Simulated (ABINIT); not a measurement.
# Electron–phonon coupling in Mo

Mo, cubic, space group Im3̄m (No. 229), a = 3.162 Å. Computed with PBE in ABINIT: phonons by linear response on 4 × 4 × 4 wavevectors, at the computed lattice constants.

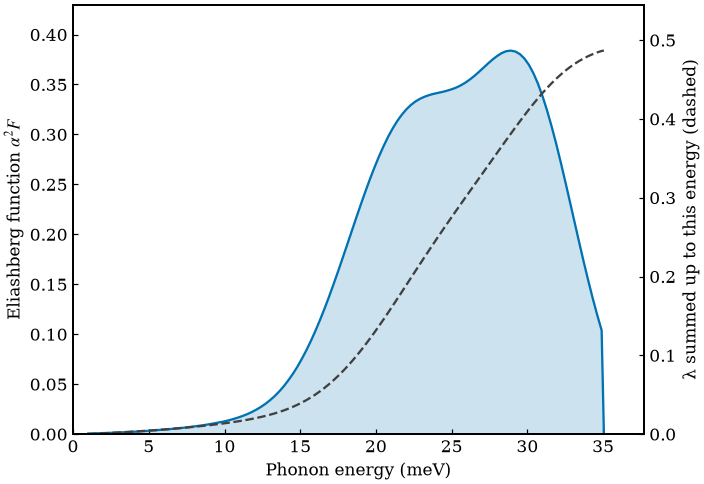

α²F counts the phonons at each energy, weighted by how strongly they scatter electrons at the Fermi level; λ is twice the integral of α²F(ω)/ω. The dashed line ends at λ = 0.48. Half of it comes from phonons under 23.9 meV, although α²F peaks at 28.9 meV: each phonon counts with one over its energy. The logarithmic mean of the phonon energies, weighted by the coupling, is 22.4 meV. With μ* = 0.1 for the Coulomb repulsion the Allen–Dynes formula turns these numbers into a superconducting transition near 3 K, an estimate that depends strongly on λ and μ*. The measured transition lies at 0.92 K.

Wall times in the study that this comes from, which may hold more runs than are used here (ABINIT, PBE, Mo, 1 atom, cutoff 36 Ha), all on 16 MPI ranks of Arm Neoverse V1, shared host:

| run | k-mesh | q-mesh | wall time |
| --- | --- | --- | --- |
| single point | 16×16×16 | – | 7.1 s |
| phonons by linear response | 16×16×16 | 4×4×4 | 20 min |
| electron-phonon coupling | 32×32×32 | 4×4×4 | 64 s |

Each time is that of one step. Some steps read the files of earlier runs, which need not all be listed here.
